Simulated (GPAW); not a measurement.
# CaO2 (I4/mmm): G0W0 on several meshes in GPAW

How does the mesh move the gap of CaO2 (I4/mmm)?

Calculated with GPAW 26.7.0; LDA and many-body steps on it, plane waves.

## (1) Set-up

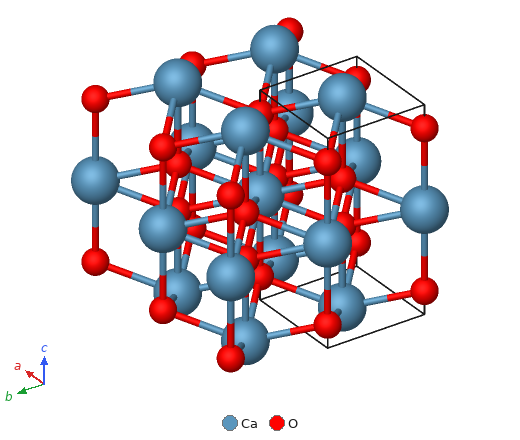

The cell as given, from a free direction (calcium blue, oxygen red). 2×2×1 cells are drawn. This picture shows the conventional cell, with its axes. Some periodic images of atoms are drawn too.

As a file:

```xyz
3
Lattice="-1.6401 1.6401 3.3576 1.6401 -1.6401 3.3576 1.6401 1.6401 -3.3576" Properties=species:S:1:pos:R:3 pbc="T T T"
Ca    0.0000    0.0000    3.3576
O     0.0000    0.0000    5.9627
O     0.0000    0.0000    0.7524
```

The cell and positions are those that the Materials Project relaxed with its own functionals (PBE, PBE+U or r2SCAN), kept fixed.

## (2) Empty states on the mesh, 4×4×4 mesh, 131 bands

This step: GPAW 26.7.0; DFT, LDA, plane waves, PAW.

The sums over transitions need many empty states on a uniform mesh; this step solves for them.

File run.py:

```python
import json
import numpy as np
from gpaw.mpi import world
from gpaw import GPAW

calc = GPAW('gs.gpw').fixed_density(kpts={'size': (4, 4, 4), 'gamma': True},
    parallel={'domain': 1, 'band': 1},
    txt='nscf.txt')
calc.diagonalize_full_hamiltonian(nbands=131)
calc.write('full.gpw', mode='all')
res = {}
kpts = calc.get_ibz_k_points()
res['kpts'] = kpts
res['eigenvalues'] = [calc.get_eigenvalues(kpt=k) for k in range(len(kpts))]
res['n_electrons'] = calc.get_number_of_electrons()

if world.rank == 0:
    with open('result.json', 'w') as f:
        json.dump(res, f, default=lambda x: x.tolist())
```

Started as:

```bash
mpirun -n 4 gpaw python run.py
```

Numbers of over 12 decimals in the logs are rounded to 6 here.

What it wrote:

```text
Diagonalizing LCAO Hamiltonian
Converting LCAO to pw mode
convergence criteria:
- Maximum integral of absolute [eigenst]ate change: 4e-08 eV^2 / valence electron
maximum number of iterations: 100

SCF iterations
|iter     |     time |      energy | eigst |  dens |
|iter:   1|  |             | +2.21 |       |
|iter:   2|  |             | +0.80 |       |
|iter:   3|  |             | -0.55 |       |
[...]
|iter:   8|  |             | -5.73 |       |
|iter:   9|  |             | -6.71 |       |
|iter:  10|  |             | -7.47c|       |
SCF steps: 10
  __  _  _
 | _ |_)|_||  |
 |__||  | ||/\| - 26.7.0

Input parameters:
  mode=PW(ecut=600.0),
  convergence={'density': 1e-06, 'bands': -3},
  gpts=array([24, 24, 24]),
  kpts=MonkhorstPack(size=(4, 4, 4), gamma=True),
  maxiter=100,
  nbands=18,
  occupations=Occupations(name='fermi-dirac', width=0.001, fixmagmom=False),
  parallel={'domain': 1, 'band': 1},
  xc=XC(name='LDA')
Matrix size: 1209x1209
# Writing to full.gpw (mode='all')
  [... matrices ...]

timing:  # [seconds]
  Total: 10.148  # ━━━━━━━━━━━━━━━━━━━━━━━━━━━━━━━━━━━━━━━━━━━━━━━━━━━━━━━━━━
```

The job ended after 15 s (4 MPI ranks of Arm Neoverse V1, shared host; peak memory 1.1 GiB).

Numbers from this step:

```yaml
gap: 2.908 eV
k_of_the_valence_top: 0.5, 0.5, 0.5
k_of_the_conduction_bottom: 0.25, 0.25, -0.25
least_direct_gap: 2.927 eV
k_points_computed: 13
lowest_point_of_the_top_converged_band_above_the_valence_top: 116.2992 eV
```

On this mesh the gap is 2.908 eV.

## (3) 4×4×4

G0W0 replaces the xc potential by the self-energy, built once from these orbitals. Only a window of levels is corrected, while the sums run over the empty bands that the input names.

This step: G0W0 on LDA, plane waves, PAW.

File run.py:

```python
import json
import numpy as np
from gpaw.mpi import world
from gpaw.response.g0w0 import G0W0

gw = G0W0('full.gpw',
    filename='gw',
    kpts=[0, 4, 12],
    bands=(9, 13),
    ecut=39,
    nbands=19,
    integrate_gamma='WS',
    ppa=True)
gw.calculate()
res = {mode: {k: v for k, v in r.items() if k != 'sigma_eskwn'}
       for mode, r in gw.all_results.items()}

if world.rank == 0:
    with open('result.json', 'w') as f:
        json.dump(res, f, default=lambda x: x.tolist())
```

Started as:

```bash
mpirun -n 4 gpaw python run.py
```

What it wrote:

```text
Using integrator: PointIntegrator
FrequencyGridDescriptor(from 0.000+0.000j to 0.000+27.211j eV, 2 points)
Nonperiodic BCs:  [False False False]
Using integrator: PointIntegrator
FrequencyGridDescriptor(from 0.000+0.000j to 0.000+27.211j eV, 2 points)
Nonperiodic BCs:  [False False False]
  ___  _ _ _
 |   || | | |
 | | || | | |
 |__ ||_____|
 |___|

BZ k-points: Symmetries present (total): 16

  [... matrices ...]
64 k-points: 4 x 4 x 4 Monkhorst-Pack grid + [1/8,1/8,1/8]
13 k-points in the irreducible part of the Brillouin zone
       k-points in crystal coordinates                weights
   0:     0.00000000    0.00000000    0.00000000          1/64
   1:     0.25000000   -0.25000000    0.00000000          4/64
   2:     0.25000000   -0.25000000    0.25000000          4/64
   3:     0.25000000    0.00000000    0.00000000          8/64
   4:     0.25000000    0.25000000   -0.25000000          2/64
   5:     0.25000000    0.25000000    0.25000000          2/64
   6:     0.50000000    0.00000000    0.25000000          8/64
   7:     0.50000000    0.00000000    0.50000000          4/64
   8:     0.50000000    0.25000000    0.25000000         16/64
   9:     0.50000000    0.25000000    0.50000000          8/64
          ...
  12:     0.50000000    0.50000000    0.50000000          1/64

Distributing spins, k-points and bands (1 x 3 x 4) over 4 processes
Number of blocks: 1

Quasi particle states:
k-points (IBZ indices): [0, 4, 12]
Band range: (9, 13)
  [... matrices ...]
Computational parameters:
Plane wave cut-off: 39 eV
Number of bands: 19
Coulomb cutoff: None
Broadening: 0.1 eV

fxc modes: GW
Kernel: RPA
Using Godby-Needs plasmon-pole approximation:
  Fitting energy: i*E0, E0 = 1.000 Hartree
Summing all q:

Calculating screened Coulomb potential
No Coulomb truncation
FrequencyGridDescriptor(from 0.000+0.000j to 0.000+27.211j eV, 2 points)
Removing empty qpoint cache files...

Calculating chi0 body with:
    Ground state adapter containing:
    Number of spins: 1
    Number of kpoints: 64
    Number of irreducible kpoints: 13
    Number of completely occupied states: 11
    Number of partially occupied states: 11
    Occupied states memory: 2.3203125 M / cpu

    Linear response parametrization:
    q_c: [0.0, 0.0, 0.0]
    Number of frequency points: 2
    Planewave cutoff: 39.0
    Number of bands: 19
    Number of planewaves: 15
    Broadening (eta): 1e-06
    comm.size: 4
    kncomm.size: 4
    blockcomm.size: 1

    Memory estimate of potentially large arrays:
        chi0_wGG: 0.00686646 M / cpu
Integrating chi0 body.

Symmetries of q_c:
    Direct symmetries (Uq -> q): 16
    Indirect symmetries (TUq -> q): 0
In total 16 allowed symmetries.

  [... matrices ...]
13 groups of equivalent kpoints. 79.6875% reduction.

Integral kind: response function
Integrating chi0 head and wings.

Symmetries of q_c:
    Direct symmetries (Uq -> q): 16
    Indirect symmetries (TUq -> q): 0
In total 16 allowed symmetries.

  [... matrices ...]
13 groups of equivalent kpoints. 79.6875% reduction.

Integral kind: response function wings

Calculating chi0 body with:
    Ground state adapter containing:
    Number of spins: 1
    Number of kpoints: 64
    Number of irreducible kpoints: 13
    Number of completely occupied states: 11
    Number of partially occupied states: 11
    Occupied states memory: 2.3203125 M / cpu

    Linear response parametrization:
[... the further q-points ...]

Results:
f:      Occupation numbers
eps:     KS-eigenvalues [eV]
vxc:     KS vxc [eV]
exx:     Exact exchange [eV]
sigma:   Self-energies [eV]
dsigma:  Self-energy derivatives
Z:       Renormalization factors
qp:      QP-energies [eV]

k-point 0 (0): (0.000, 0.000, 0.000)                GW
band       f     eps     vxc     exx   sigma  dsigma       Z      qp
                                                                   GW
   9   1.000   3.869 -19.742 -25.346   4.694  -0.287   0.777   3.162
  10   1.000   3.869 -19.742 -25.346   4.694  -0.287   0.777   3.162
  11   0.000   8.555 -14.399  -7.079  -2.991  -0.170   0.855  12.255
  12   0.000   9.425 -22.223 -14.053  -3.635  -0.176   0.850  13.280

k-point 1 (4): (0.250, 0.250, -0.250)                GW
band       f     eps     vxc     exx   sigma  dsigma       Z      qp
                                                                   GW
   9   1.000   4.482 -20.700 -26.225   4.680  -0.271   0.787   3.818
  10   1.000   4.482 -20.700 -26.225   4.680  -0.271   0.787   3.818
[...]
k-point 2 (12): (0.500, 0.500, 0.500)                GW
band       f     eps     vxc     exx   sigma  dsigma       Z      qp
                                                                   GW
[...]
10   1.000   5.019 -21.534 -27.003   4.672  -0.265   0.790   4.390
  11   0.000   7.946 -13.550  -6.672  -2.899  -0.165   0.858  11.362
  12   0.000   7.952 -19.783 -12.929  -3.134  -0.244   0.804  10.942
```

The job ended after 12 s (4 MPI ranks; peak memory 1 GiB).

Numbers from this step:

| Property | Result |
| --- | --- |
| G0W0 gap on the points computed | 6.552 eV |
| least direct G0W0 gap on the computed points | 6.552 eV |
| Z at the valence top | 0.7905 |
| Z at the conduction bottom | 0.8039 |
| starting gap on the mesh | 2.908 eV |
| k of the valence top | 0.5, 0.5, 0.5 |
| k of the conduction bottom | 0.5, 0.5, 0.5 |

The gap on the mesh goes from 2.91 eV to 6.55 eV, a correction of +3.64 eV.

## (4) Empty states on the mesh, 6×6×6 mesh, 29 bands

This step: DFT, LDA, plane waves, PAW.

File run.py:

```python
import json
import numpy as np
from gpaw.mpi import world
from gpaw import GPAW

calc = GPAW('gs.gpw').fixed_density(kpts={'size': (6, 6, 6), 'gamma': True},
    nbands=35,
    convergence={'bands': 29},
    txt='nscf.txt')
calc.write('full.gpw', mode='all')
res = {}
kpts = calc.get_ibz_k_points()
res['kpts'] = kpts
res['eigenvalues'] = [calc.get_eigenvalues(kpt=k) for k in range(len(kpts))]
res['n_electrons'] = calc.get_number_of_electrons()

if world.rank == 0:
    with open('result.json', 'w') as f:
        json.dump(res, f, default=lambda x: x.tolist())
```

Started as:

```bash
mpirun -n 4 gpaw python run.py
```

What it wrote:

```text
Diagonalizing LCAO Hamiltonian
Converting LCAO to pw mode
convergence criteria:
- Maximum integral of absolute [eigenst]ate change: 4e-08 eV^2 / valence electron
maximum number of iterations: 100

SCF iterations
|iter     |     time |      energy | eigst |  dens |
|iter:   1|  |             | +3.38 |       |
|iter:   2|  |             | +1.51 |       |
|iter:   3|  |             | -0.48 |       |
[...]
|iter:   7|  |             | -6.65 |       |
|iter:   8|  |             | -7.38 |       |
|iter:   9|  |             | -8.02c|       |
SCF steps: 9
  __  _  _
 | _ |_)|_||  |
 |__||  | ||/\| - 26.7.0

Input parameters:
  mode=PW(ecut=600.0),
  convergence={'bands': 29},
  gpts=array([24, 24, 24]),
  kpts=MonkhorstPack(size=(6, 6, 6), gamma=True),
  maxiter=100,
  nbands=35,
  occupations=Occupations(name='fermi-dirac', width=0.001, fixmagmom=False),
  parallel={},
  xc=XC(name='LDA')
# Writing to full.gpw (mode='all')
  [... matrices ...]

timing:  # [seconds]
  Total: 0.040  # ━━━━━━━━━━━━━━━━━━━━━━━━━━━━━━━━━━━━━━━━━━━━━━━━━━━━━━━━━━━
```

Run time: 9.7 s. Hardware: 4 MPI ranks; peak memory 0.7 GiB; 39 s of CPU time.

This step gave:

| Property | Result |
| --- | --- |
| gap | 2.735 eV |
| k of the valence top | 0.5, 0.5, 0.5 |
| k of the conduction bottom | 0.3333, 0.3333, -0.3333 |
| least direct gap | 2.927 eV |
| k points computed | 30 |
| lowest point of the top converged band, above the valence top | 27.05 eV |

On this mesh the gap is 2.735 eV.

## (5) 6×6×6

This step: G0W0 on LDA, plane waves, PAW.

File run.py:

```python
import json
import numpy as np
from gpaw.mpi import world
from gpaw.response.g0w0 import G0W0

gw = G0W0('full.gpw',
    filename='gw',
    kpts=[0, 14, 29],
    bands=(9, 13),
    ecut=39,
    nbands=19,
    integrate_gamma='WS',
    ppa=True)
gw.calculate()
res = {mode: {k: v for k, v in r.items() if k != 'sigma_eskwn'}
       for mode, r in gw.all_results.items()}

if world.rank == 0:
    with open('result.json', 'w') as f:
        json.dump(res, f, default=lambda x: x.tolist())
```

Started as:

```bash
mpirun -n 4 gpaw python run.py
```

What it wrote:

```text
Using integrator: PointIntegrator
FrequencyGridDescriptor(from 0.000+0.000j to 0.000+27.211j eV, 2 points)
Nonperiodic BCs:  [False False False]
Using integrator: PointIntegrator
FrequencyGridDescriptor(from 0.000+0.000j to 0.000+27.211j eV, 2 points)
Nonperiodic BCs:  [False False False]
  ___  _ _ _
 |   || | | |
 | | || | | |
 |__ ||_____|
 |___|

BZ k-points: Symmetries present (total): 16

  [... matrices ...]
216 k-points: 6 x 6 x 6 Monkhorst-Pack grid + [1/12,1/12,1/12]
30 k-points in the irreducible part of the Brillouin zone
       k-points in crystal coordinates                weights
   0:     0.00000000    0.00000000    0.00000000          1/216
   1:     0.16666667   -0.16666667    0.00000000          4/216
   2:     0.16666667   -0.16666667    0.16666667          4/216
[...]
9:     0.33333333   -0.16666667    0.16666667          8/216
          ...
  29:     0.50000000    0.50000000    0.50000000          1/216

Distributing spins, k-points and bands (1 x 3 x 4) over 4 processes
Number of blocks: 1

Quasi particle states:
k-points (IBZ indices): [0, 14, 29]
Band range: (9, 13)
  [... matrices ...]
Computational parameters:
Plane wave cut-off: 39 eV
Number of bands: 19
Coulomb cutoff: None
Broadening: 0.1 eV

fxc modes: GW
Kernel: RPA
Using Godby-Needs plasmon-pole approximation:
  Fitting energy: i*E0, E0 = 1.000 Hartree
Summing all q:

Calculating screened Coulomb potential
No Coulomb truncation
FrequencyGridDescriptor(from 0.000+0.000j to 0.000+27.211j eV, 2 points)
Removing empty qpoint cache files...

Calculating chi0 body with:
    Ground state adapter containing:
    Number of spins: 1
    Number of kpoints: 216
    Number of irreducible kpoints: 30
    Number of completely occupied states: 11
[...]
kncomm.size: 4
    blockcomm.size: 1

    Memory estimate of potentially large arrays:
        chi0_wGG: 0.00686646 M / cpu
Integrating chi0 body.

Symmetries of q_c:
    Direct symmetries (Uq -> q): 16
    Indirect symmetries (TUq -> q): 0
In total 16 allowed symmetries.

  [... matrices ...]
30 groups of equivalent kpoints. 86.111111% reduction.

Integral kind: response function
Integrating chi0 head and wings.

Symmetries of q_c:
    Direct symmetries (Uq -> q): 16
    Indirect symmetries (TUq -> q): 0
In total 16 allowed symmetries.

  [... matrices ...]
30 groups of equivalent kpoints. 86.111111% reduction.

Integral kind: response function wings

Calculating chi0 body with:
    Ground state adapter containing:
    Number of spins: 1
    Number of kpoints: 216
    Number of irreducible kpoints: 30
    Number of completely occupied states: 11
    Number of partially occupied states: 11
[... the further q-points ...]

Results:
f:      Occupation numbers
eps:     KS-eigenvalues [eV]
vxc:     KS vxc [eV]
exx:     Exact exchange [eV]
sigma:   Self-energies [eV]
dsigma:  Self-energy derivatives
Z:       Renormalization factors
qp:      QP-energies [eV]

k-point 0 (0): (0.000, 0.000, 0.000)                GW
band       f     eps     vxc     exx   sigma  dsigma       Z      qp
                                                                   GW
   9   1.000   3.869 -19.742 -25.342   4.689  -0.280   0.781   3.158
  10   1.000   3.869 -19.742 -25.342   4.689  -0.280   0.781   3.158
  11   0.000   8.555 -14.399  -7.085  -2.994  -0.169   0.856  12.252
[...]
k-point 1 (14): (0.333, 0.333, -0.333)                GW
band       f     eps     vxc     exx   sigma  dsigma       Z      qp
                                                                   GW
[...]
k-point 2 (29): (0.500, 0.500, 0.500)                GW
band       f     eps     vxc     exx   sigma  dsigma       Z      qp
                                                                   GW
[...]
11   0.000   7.946 -13.550  -6.679  -2.900  -0.164   0.859  11.358
  12   0.000   7.952 -19.783 -12.941  -3.124  -0.246   0.803  10.937
```

Elapsed: 47 s, on 4 MPI ranks; peak memory 1.6 GiB.

This step gave:

```
G0W0 gap on the points computed              : 6.367 eV
least direct G0W0 gap on the computed points : 6.545 eV
Z at the valence top                         : 0.7894
Z at the conduction bottom                   : 0.8094
starting gap on the mesh                     : 2.735 eV
k of the valence top                         : 0.5, 0.5, 0.5
k of the conduction bottom                   : 0.3333, 0.3333, -0.3333
```

Against G0W0 in GPAW (4×4×4 mesh, 19 bands, screening to 39 eV, Godby-Needs plasmon pole), the gap moves by −0.185 eV.

## (6) Side by side

Times are wall times on 4 MPI ranks of Arm Neoverse V1, shared host, good to a factor of about two.

```
  run   mesh  bands  screening cutoff (eV)  DFT gap (eV)  gap on the mesh (eV)  direct (eV)  time
4×4×4  4×4×4     19                     39         2.908                 6.552        6.552  12 s
6×6×6  6×6×6     19                     39         2.735                 6.367        6.545  47 s
```

## (7) Results

```
4×4×4        : 6.552 eV
6×6×6        : 6.367 eV
known limits : not at the basis limit; coarse k mesh
```

6×6×6: −0.185 eV against 4×4×4, −0.172 eV of it in the start. Bands and cutoff are finite, so the gap is not at the basis limit. The miss can reach some tenths of an eV and take either sign; the mesh is an error of its own. These stock PAW sets were not made for GW. In the G0W0 runs levels were corrected at 3 k points alone, so a gap called «on the mesh» is the least over those, and an edge elsewhere would be missed. A denser mesh or path gives a starting gap of 2.73 eV: the GW mesh misses a band edge, so its gaps are not the fundamental one. The 4×4×4 mesh is coarse for this cell, which bears on the long-range parts of exchange and screening. Mesh or cutoff lie under what a gap needs, so these runs test behaviour and cost; their gaps are not to be quoted.

[Paths, hosts, dates, memory and timing lines, banners, echoed tables and standing remarks are left out of the program output.]

[Logs are printed without paths, hosts, clocks, repeated set-up lines and the standing remarks that a program may print on its own settings, such as how far it seeks lower states.]

[Runs of the session that timed out or met a known fault of the program may be left out.]

[Hosts, paths, dates, database ids (printed as entryN), source tags and the programs' standing remarks are cut or masked in the printed files.]
